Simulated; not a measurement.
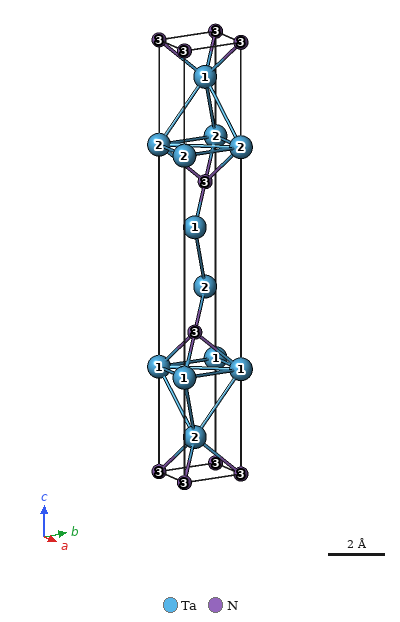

Fig. 1: The starting structure (ball-and-stick view of the cell 3 times as large as that of the calculation, set on its symmetry axes, seen slightly off an axis; atoms are numbered from 1 in the order of the input).

Geometry relaxation of Ta₂N (part 1 of 2)

Ta₂N (3 atoms in the cell), computed with DFT r2SCAN, scalar-relativistic, plane waves, PAW, no spin polarisation.

The structure was made by swapping elements on the sites of another compound; it need not be a known phase. It belongs to a series of runs on one base structure; here: Mo -> Ta on all its sites, cell and atoms relaxed. Figures and captions count atoms from 1; the log counts them from 0 in places.

## Log
```
basis.fft_grid_basis auto: the FFT boxes are laid along the combinations [[1, 0, -1], [0, 1, -1], [0, 0, 1]] of the cell's own vectors, 3.042, 3.042 and 5.555 Å long. The dense box has 24×24×45 points. Along the cell's own vectors, as sized, it would have 45×45×45, 3.52 times as many. Of the 12 symmetry operations that the crystal satisfies within crystal.symmetry.tolerance (time reversal apart; of a slab, those that keep its plane) the dense box along the cell's own vectors carries 12, and the one as laid loses 8 of those. basis.fft_grid_basis: typed keeps the cell's own vectors: state it where this run's energies or levels are differenced outside the engine with another run's, or held beside a run that keeps those vectors.
Engine: dft, aarch64-unknown-linux-gnu
Pseudopotentials: kind: paw
Pseudopotential: Ta, paw, valence charge 13, recommended cutoff 500 eV (meta_gga), Ta.paw
Pseudopotential: N, paw, valence charge 5, recommended cutoff 500 eV (meta_gga), N.paw
Functional definition: r2SCAN
  parameter k0 = 0.174
  parameter k1 = 0.065
  parameter a1 = 4.9479
  exchange = r2scan_x(k0 = k0, k1 = k1, a1 = a1)
  correlation = r2scan_c
Crystal: 3 atoms, lattice volume = 42.233 Å³
Basis set: ecut = 500 eV, 1075 PW (Γ), FFT grids on a1−a3, a2−a3, a3, exchange–correlation on 96×96×180 points (64 copies of the dense FFT grid, shifted against one another)
Bands: 20, of which v1, the nominal top of the filled ones, is band 16 counted from 1 (15 counted from 0)
Symmetry: 12 space group operations
Space group: R-3m (ITA 166), of the structure as read, at distance tolerance 3.5e-5 Å
k-points: 32 of 216
Non-local potential: Ta, projectors of the file, l = 0: 3, l = 1: 2, l = 2: 2, l = 3: 1
Non-local potential: N, projectors of the file, l = 0: 2, l = 1: 2, l = 2: 1
PAW form: soft (Blöchl's): semilocal exchange-correlation on the pseudo side does not see the compensation charge
PAW frozen core: Ta, regenerated for the run's functional (the file was generated under x = pbe(κ = 0.804, μ = 0.2195149727645171), c = pbe(β = 0.06672455060314922))
PAW frozen core: N, regenerated for the run's functional (the file was generated under x = pbe(κ = 0.804, μ = 0.2195149727645171), c = pbe(β = 0.06672455060314922))
PAW one-centre angular grid: Ta, 590 points (default); XC on 160 Gauss nodes
PAW one-centre angular grid: N, 302 points (default); XC on 160 Gauss nodes
Initial density: superposition of atomic densities (neutral atoms: chi_scale 0, normalization atom), corrected by the library's trained network
Initial wavefunctions: pseudopotential atomic-orbital guess
Functional: x = r2scan, c = r2scan; τ floored in thin density (d = 2e-4 eV/Å³)
SCF iter   1: F=—  HF=-20275.691533 eV  |F-HF|=—  |Δ(HF+E_count)|=         —  Δρ=1.15e-2  dr2=3.82e-2  dr2_τ=1.27e-1  ethr=1.77e-3  ⟨swp⟩=5.5  Hψ=3011  notcnv=0
preconditioner: auto → Kerker (q_TF=auto, 2.591 Å⁻¹)  [metal: Δε(μ)=0.029 eV  Ē_g=8.307 eV  σ=0.100 eV  W_gap=0.16  n_scr=16 (ndim 8)  ℏωp=22.1 eV  f_vac=0.000  D(μ)=1.76/eV (n_scr^D=16)]
SCF iter   2: F=—  HF=-20275.770557 eV  |F-HF|=—  |Δ(HF+E_count)|=   7.90e-2  Δρ=7.86e-3  dr2=1.72e-2  dr2_τ=8.58e-4  ethr=1.23e-4  ⟨swp⟩=2.0  Hψ=1267  notcnv=0  defer=3
SCF iter   3: F=—  HF=-20275.774359 eV  |F-HF|=—  |Δ(HF+E_count)|=   3.80e-3  Δρ=2.91e-3  dr2=4.77e-3  dr2_τ=2.23e-4  ethr=5.55e-5  ⟨swp⟩=2.0  Hψ=884  notcnv=0  defer=3
SCF iter   4: F=—  HF=-20275.773807 eV  |F-HF|=—  |Δ(HF+E_count)|=   5.52e-4  Δρ=1.71e-3  dr2=1.33e-3  dr2_τ=2.51e-4  ethr=1.54e-5  ⟨swp⟩=2.0  Hψ=866  notcnv=0  defer=3
SCF iter   5: F=—  HF=-20275.773653 eV  |F-HF|=—  |Δ(HF+E_count)|=   1.54e-4  Δρ=7.72e-4  dr2=2.70e-4  dr2_τ=4.83e-6  ethr=4.28e-6  ⟨swp⟩=2.0  Hψ=775  notcnv=0  defer=3
SCF iter   6: F=—  HF=-20275.773622 eV  |F-HF|=—  |Δ(HF+E_count)|=   3.12e-5  Δρ=2.50e-4  dr2=2.95e-5  dr2_τ=3.60e-7  ethr=8.71e-7  ⟨swp⟩=2.0  Hψ=795  notcnv=0  defer=3
SCF iter   7: F=—  HF=-20275.773622 eV  |F-HF|=—  |Δ(HF+E_count)|=   1.98e-7  Δρ=5.84e-5  dr2=1.54e-6  dr2_τ=3.46e-8  ethr=9.51e-8  ⟨swp⟩=2.0  Hψ=871  notcnv=0  defer=3
SCF iter   8: F=-20275.773622 eV  HF=-20275.773622 eV  |F-HF|=3.79e-8  |Δ(HF+E_count)|=   1.85e-7  Δρ=1.22e-5  dr2=6.81e-8  dr2_τ=2.73e-9  ethr=3.23e-10  ⟨swp⟩=4.1  Hψ=2716  notcnv=0
SCF 1 converged in 8 iterations: F = -20275.773622 eV  dr2 = 6.81e-8
  greatest PAW one-centre occupation: 0.998 electrons in one spin orbital (limit 2), on the Ta atom at site 1 (counted from 0), in its partial waves of l = 0
relax step   1: F+E_penalty+E_count = -20275.77362156 eV  Δ(F+E_penalty+E_count) = +0.000e0 eV  max|allowed force component| = 1.903e0 eV/Å  Δτ_max = 0.0000 Å  P = -15.400 GPa  Ω = 42.233 Å³  (8 SCF iters, dr2 threshold 1.00e-7 eV, accepted)
Crystal: 3 atoms, lattice volume = 39.344 Å³
Basis set: ecut = 500 eV, 991 PW (Γ), FFT grids on a1−a3, a2−a3, a3, exchange–correlation on 96×96×180 points (64 copies of the dense FFT grid, shifted against one another)
Initial density: handed on by an earlier stage of this run
Initial wavefunctions: those handed on with the density
iter 1 solved again at ethr=1.94e-3 eV; its pass at ethr=3.10e-3 eV (dr2=6.00e-1 eV) is discarded
SCF iter   1: F=—  HF=-20274.512748 eV  |F-HF|=—  |Δ(HF+E_count)|=         —  Δρ=2.82e-2  dr2=6.01e-1  dr2_τ=3.15e0  ethr=1.94e-3  ⟨swp⟩=1.0  Hψ=4717  notcnv=0
preconditioner: auto → Kerker (q_TF=auto, 2.622 Å⁻¹)  [metal: Δε(μ)=0.068 eV  Ē_g=9.258 eV  σ=0.100 eV  W_gap=0.34  n_scr=16 (ndim 8)  ℏωp=22.9 eV  f_vac=0.000  D(μ)=2.42/eV (n_scr^D=28)]
SCF iter   2: F=—  HF=-20275.539771 eV  |F-HF|=—  |Δ(HF+E_count)|=    1.03e0  Δρ=1.27e-2  dr2=1.07e-1  dr2_τ=4.20e-3  ethr=1.94e-3  ⟨swp⟩=2.5  Hψ=1175  notcnv=0
SCF iter   3: F=—  HF=-20275.531749 eV  |F-HF|=—  |Δ(HF+E_count)|=   8.02e-3  Δρ=4.51e-3  dr2=1.68e-2  dr2_τ=7.93e-4  ethr=3.46e-4  ⟨swp⟩=2.0  Hψ=1024  notcnv=0  defer=5
SCF iter   4: F=—  HF=-20275.528596 eV  |F-HF|=—  |Δ(HF+E_count)|=   3.15e-3  Δρ=1.75e-3  dr2=4.19e-3  dr2_τ=1.65e-4  ethr=5.41e-5  ⟨swp⟩=2.4  Hψ=837  notcnv=0  defer=5
SCF iter   5: F=—  HF=-20275.527745 eV  |F-HF|=—  |Δ(HF+E_count)|=   8.51e-4  Δρ=7.78e-4  dr2=3.86e-4  dr2_τ=1.58e-5  ethr=1.35e-5  ⟨swp⟩=2.0  Hψ=741  notcnv=0  defer=5
SCF iter   6: F=—  HF=-20275.527705 eV  |F-HF|=—  |Δ(HF+E_count)|=   4.02e-5  Δρ=1.36e-4  dr2=1.60e-5  dr2_τ=5.36e-7  ethr=1.24e-6  ⟨swp⟩=2.1  Hψ=866  notcnv=0  defer=5
SCF iter   7: F=—  HF=-20275.527704 eV  |F-HF|=—  |Δ(HF+E_count)|=   9.42e-7  Δρ=5.00e-5  dr2=1.27e-6  dr2_τ=1.07e-7  ethr=5.17e-8  ⟨swp⟩=2.1  Hψ=919  notcnv=0  defer=5
SCF iter   8: F=-20275.527703 eV  HF=-20275.527703 eV  |F-HF|=4.11e-9  |Δ(HF+E_count)|=   2.07e-7  Δρ=6.24e-6  dr2=1.33e-8  dr2_τ=8.58e-10  ethr=9.68e-10  ⟨swp⟩=7.6  Hψ=3141  notcnv=0
SCF 2 converged in 8 iterations: F = -20275.527703 eV  dr2 = 1.33e-8
relax step   2: F+E_penalty+E_count = -20275.52770348 eV  Δ(F+E_penalty+E_count) = +2.459e-1 eV  max|allowed force component| = 2.782e0 eV/Å  Δτ_max = 0.1370 Å  P = +13.346 GPa  Ω = 39.344 Å³  energy of the carried Pulay correction = +1.277e-3 eV  (8 SCF iters, dr2 threshold 3.00e-7 eV, rejected (line search))
Crystal: 3 atoms, lattice volume = 40.501 Å³
Basis set: ecut = 500 eV, 1051 PW (Γ), FFT grids on a1−a3, a2−a3, a3, exchange–correlation on 96×96×180 points (64 copies of the dense FFT grid, shifted against one another)
iter 1 solved again at ethr=7.07e-4 eV; its pass at ethr=3.10e-3 eV (dr2=2.19e-1 eV) is discarded
SCF iter   1: F=—  HF=-20275.585311 eV  |F-HF|=—  |Δ(HF+E_count)|=         —  Δρ=1.81e-2  dr2=2.20e-1  dr2_τ=1.17e0  ethr=7.07e-4  ⟨swp⟩=1.0  Hψ=4587  notcnv=0
preconditioner: auto → Kerker (q_TF=auto, 2.609 Å⁻¹)  [metal: Δε(μ)=0.056 eV  Ē_g=8.672 eV  σ=0.100 eV  W_gap=0.30  n_scr=16 (ndim 8)  ℏωp=22.6 eV  f_vac=0.000  D(μ)=1.46/eV (n_scr^D=16)]
SCF iter   2: F=—  HF=-20276.001036 eV  |F-HF|=—  |Δ(HF+E_count)|=   4.16e-1  Δρ=1.04e-2  dr2=7.81e-2  dr2_τ=1.23e-3  ethr=7.07e-4  ⟨swp⟩=2.2  Hψ=1121  notcnv=0
SCF iter   3: F=—  HF=-20275.990279 eV  |F-HF|=—  |Δ(HF+E_count)|=   1.08e-2  Δρ=5.73e-3  dr2=1.35e-2  dr2_τ=1.68e-3  ethr=2.52e-4  ⟨swp⟩=2.0  Hψ=1029  notcnv=0  defer=2
SCF iter   4: F=—  HF=-20275.987943 eV  |F-HF|=—  |Δ(HF+E_count)|=   2.34e-3  Δρ=2.34e-3  dr2=3.15e-3  dr2_τ=1.24e-4  ethr=4.35e-5  ⟨swp⟩=1.4  Hψ=872  notcnv=0  defer=2
SCF iter   5: F=—  HF=-20275.987336 eV  |F-HF|=—  |Δ(HF+E_count)|=   6.07e-4  Δρ=5.35e-4  dr2=1.24e-4  dr2_τ=8.33e-6  ethr=1.02e-5  ⟨swp⟩=2.0  Hψ=856  notcnv=0  defer=2
SCF iter   6: F=—  HF=-20275.987344 eV  |F-HF|=—  |Δ(HF+E_count)|=   8.40e-6  Δρ=1.04e-4  dr2=5.25e-6  dr2_τ=4.85e-7  ethr=3.99e-7  ⟨swp⟩=2.2  Hψ=919  notcnv=0  defer=2
SCF iter   7: F=—  HF=-20275.987344 eV  |F-HF|=—  |Δ(HF+E_count)|=   5.25e-7  Δρ=2.29e-5  dr2=3.66e-7  dr2_τ=2.18e-8  ethr=1.69e-8  ⟨swp⟩=2.2  Hψ=972  notcnv=0  defer=2
SCF iter   8: F=—  HF=-20275.987343 eV  |F-HF|=—  |Δ(HF+E_count)|=   9.38e-7  Δρ=5.71e-6  dr2=1.24e-8  dr2_τ=8.98e-10  ethr=1.18e-9  ⟨swp⟩=2.1  Hψ=914  notcnv=0  defer=2
SCF iter   9: F=-20275.987343 eV  HF=-20275.987343 eV  |F-HF|=1.09e-11  |Δ(HF+E_count)|=   6.56e-9  Δρ=1.35e-6  dr2=6.40e-10  dr2_τ=4.40e-11  ethr=9.68e-12  ⟨swp⟩=5.8  Hψ=2518  notcnv=0
SCF 3 converged in 9 iterations: F = -20275.987343 eV  dr2 = 6.40e-10
relax step   3: F+E_penalty+E_count = -20275.98734301 eV  Δ(F+E_penalty+E_count) = -2.137e-1 eV  max|allowed force component| = 9.035e-2 eV/Å  Δτ_max = 0.0575 Å  P = -3.779 GPa  Ω = 40.501 Å³  energy of the carried Pulay correction = +7.547e-4 eV  (9 SCF iters, accepted)
Crystal: 3 atoms, lattice volume = 39.571 Å³
Basis set: ecut = 500 eV, 1039 PW (Γ), FFT grids on a1−a3, a2−a3, a3, exchange–correlation on 96×96×180 points (64 copies of the dense FFT grid, shifted against one another)
iter 1 solved again at ethr=2.23e-5 eV; its pass at ethr=3.10e-3 eV (dr2=6.92e-3 eV) is discarded
SCF iter   1: F=—  HF=-20275.964115 eV  |F-HF|=—  |Δ(HF+E_count)|=         —  Δρ=2.19e-3  dr2=6.61e-3  dr2_τ=3.11e-2  ethr=2.23e-5  ⟨swp⟩=1.8  Hψ=3754  notcnv=0
preconditioner: auto → Kerker (q_TF=auto, 2.620 Å⁻¹)  [metal: Δε(μ)=0.083 eV  Ē_g=8.871 eV  σ=0.100 eV  W_gap=0.43  n_scr=16 (ndim 8)  ℏωp=22.9 eV  f_vac=0.000  D(μ)=1.26/eV (n_scr^D=2)]
SCF iter   2: F=—  HF=-20275.991809 eV  |F-HF|=—  |Δ(HF+E_count)|=   2.77e-2  Δρ=1.78e-3  dr2=2.71e-3  dr2_τ=8.57e-5  ethr=2.13e-5  ⟨swp⟩=2.0  Hψ=1057  notcnv=0
SCF iter   3: F=—  HF=-20275.991539 eV  |F-HF|=—  |Δ(HF+E_count)|=   2.71e-4  Δρ=1.12e-3  dr2=1.28e-3  dr2_τ=1.60e-4  ethr=8.74e-6  ⟨swp⟩=2.0  Hψ=879  notcnv=0
SCF iter   4: F=—  HF=-20275.991332 eV  |F-HF|=—  |Δ(HF+E_count)|=   2.06e-4  Δρ=6.10e-4  dr2=1.87e-4  dr2_τ=1.31e-5  ethr=4.12e-6  ⟨swp⟩=2.0  Hψ=799  notcnv=0
SCF iter   5: F=—  HF=-20275.991322 eV  |F-HF|=—  |Δ(HF+E_count)|=   1.08e-5  Δρ=1.49e-4  dr2=7.68e-6  dr2_τ=4.03e-7  ethr=6.03e-7  ⟨swp⟩=2.0  Hψ=847  notcnv=0
SCF iter   6: F=—  HF=-20275.991325 eV  |F-HF|=—  |Δ(HF+E_count)|=   2.96e-6  Δρ=3.01e-5  dr2=4.23e-7  dr2_τ=3.25e-8  ethr=2.48e-8  ⟨swp⟩=2.1  Hψ=870  notcnv=0
SCF iter   7: F=-20275.991325 eV  HF=-20275.991325 eV  |F-HF|=3.33e-8  |Δ(HF+E_count)|=   8.10e-8  Δρ=1.25e-5  dr2=6.67e-8  dr2_τ=4.76e-9  ethr=9.68e-10  ⟨swp⟩=5.7  Hψ=2812  notcnv=0
SCF 4 converged in 7 iterations: F = -20275.991325 eV  dr2 = 6.67e-8
relax step   4: F+E_penalty+E_count = -20275.99132459 eV  Δ(F+E_penalty+E_count) = -3.982e-3 eV  max|allowed force component| = 1.526e-1 eV/Å  Δτ_max = 0.0105 Å  P = +2.585 GPa  Ω = 39.571 Å³  energy of the carried Pulay correction = +1.173e-3 eV  (7 SCF iters, dr2 threshold 3.00e-7 eV, accepted)
Crystal: 3 atoms, lattice volume = 39.948 Å³
iter 1 solved again at ethr=6.05e-6 eV; its pass at ethr=3.10e-3 eV (dr2=1.87e-3 eV) is discarded
SCF iter   1: F=—  HF=-20275.989531 eV  |F-HF|=—  |Δ(HF+E_count)|=         —  Δρ=1.14e-3  dr2=1.75e-3  dr2_τ=7.28e-3  ethr=6.05e-6  ⟨swp⟩=2.0  Hψ=3784  notcnv=0
preconditioner: auto → Kerker (q_TF=auto, 2.615 Å⁻¹)  [metal: Δε(μ)=0.047 eV  Ē_g=8.842 eV  σ=0.100 eV  W_gap=0.25  n_scr=16 (ndim 8)  ℏωp=22.8 eV  f_vac=0.000  D(μ)=1.52/eV (n_scr^D=16)]
SCF iter   2: F=—  HF=-20275.995067 eV  |F-HF|=—  |Δ(HF+E_count)|=   5.54e-3  Δρ=8.09e-4  dr2=5.85e-4  dr2_τ=1.85e-5  ethr=5.65e-6  ⟨swp⟩=2.0  Hψ=1032  notcnv=0
SCF iter   3: F=—  HF=-20275.995001 eV  |F-HF|=—  |Δ(HF+E_count)|=   6.60e-5  Δρ=4.98e-4  dr2=2.48e-4  dr2_τ=3.03e-5  ethr=1.89e-6  ⟨swp⟩=2.0  Hψ=881  notcnv=0
SCF iter   4: F=—  HF=-20275.994963 eV  |F-HF|=—  |Δ(HF+E_count)|=   3.79e-5  Δρ=2.07e-4  dr2=3.03e-5  dr2_τ=1.40e-6  ethr=7.99e-7  ⟨swp⟩=2.0  Hψ=803  notcnv=0
SCF iter   5: F=—  HF=-20275.994961 eV  |F-HF|=—  |Δ(HF+E_count)|=   2.14e-6  Δρ=6.19e-5  dr2=1.43e-6  dr2_τ=7.97e-8  ethr=9.79e-8  ⟨swp⟩=2.0  Hψ=832  notcnv=0
SCF iter   6: F=-20275.994961 eV  HF=-20275.994961 eV  |F-HF|=9.90e-9  |Δ(HF+E_count)|=   5.66e-7  Δρ=9.78e-6  dr2=5.11e-8  dr2_τ=2.03e-9  ethr=9.68e-10  ⟨swp⟩=6.4  Hψ=3036  notcnv=0
SCF 5 converged in 6 iterations: F = -20275.994961 eV  dr2 = 5.11e-8
relax step   5: F+E_penalty+E_count = -20275.99496111 eV  Δ(F+E_penalty+E_count) = -3.637e-3 eV  max|allowed force component| = 1.351e-2 eV/Å  Δτ_max = 0.0056 Å  P = -0.039 GPa  Ω = 39.948 Å³  energy of the carried Pulay correction = +1.002e-3 eV  (6 SCF iters, dr2 threshold 3.00e-7 eV, accepted)
Basis set: ecut = 500 eV, 1039 PW (Γ), FFT grids on a1−a3, a2−a3, a3, exchange–correlation on 96×96×160 points (64 copies of the dense FFT grid, shifted against one another)
Initial wavefunctions: pseudopotential atomic-orbital guess (no wavefunctions were taken with the density)
iter 1 solved again at ethr=1.08e-8 eV; its pass at ethr=3.10e-3 eV (dr2=3.35e-6 eV) is discarded
SCF iter   1: F=—  HF=-20275.993960 eV  |F-HF|=—  |Δ(HF+E_count)|=         —  Δρ=1.44e-4  dr2=8.94e-7  dr2_τ=8.15e-6  ethr=1.08e-8  ⟨swp⟩=4.0  Hψ=5094  notcnv=0
preconditioner: auto → Kerker (q_TF=auto, 2.615 Å⁻¹)  [metal: Δε(μ)=0.055 eV  Ē_g=8.836 eV  σ=0.100 eV  W_gap=0.29  n_scr=16 (ndim 8)  ℏωp=22.8 eV  f_vac=0.000  D(μ)=1.49/eV (n_scr^D=16)]
SCF iter   2: F=—  HF=-20275.993961 eV  |F-HF|=—  |Δ(HF+E_count)|=   1.49e-6  Δρ=7.66e-5  dr2=2.58e-7  dr2_τ=3.29e-7  ethr=2.89e-9  ⟨swp⟩=2.8  Hψ=1080  notcnv=0
SCF iter   3: F=—  HF=-20275.993962 eV  |F-HF|=—  |Δ(HF+E_count)|=   4.39e-7  Δρ=8.87e-6  dr2=2.42e-8  dr2_τ=9.27e-9  ethr=8.34e-10  ⟨swp⟩=2.2  Hψ=964  notcnv=0
SCF iter   4: F=-20275.993962 eV  HF=-20275.993962 eV  |F-HF|=2.58e-10  |Δ(HF+E_count)|=   1.08e-9  Δρ=1.91e-6  dr2=1.57e-9  dr2_τ=1.61e-10  ethr=9.68e-12  ⟨swp⟩=3.9  Hψ=2599  notcnv=0
SCF 6 converged in 4 iterations: F = -20275.993962 eV  dr2 = 1.57e-9
relax step   6: F+E_penalty+E_count = -20275.99396193 eV  Δ(F+E_penalty+E_count) = +9.992e-4 eV  max|allowed force component| = 1.402e-2 eV/Å  Δτ_max = 0.0000 Å  P = -0.037 GPa  Ω = 39.948 Å³  stress off target by 6.84e-2 GPa  SCF on the basis re-selected at this cell (its energy is not comparable with the rows above)  (4 SCF iters)
```

The r2SCAN cell relaxation behind this (3 atoms in its input) needed 29 s on one thread of Arm Neoverse V1, with a peak memory of 0.44 GiB. Command: `dft run input.yaml --threads 1 --pin off --max-ram 2560MiB --backend cpu --events-out ev --progress --plain --runs-dir out`. The host was shared, so the time is rough. The program was a development build.
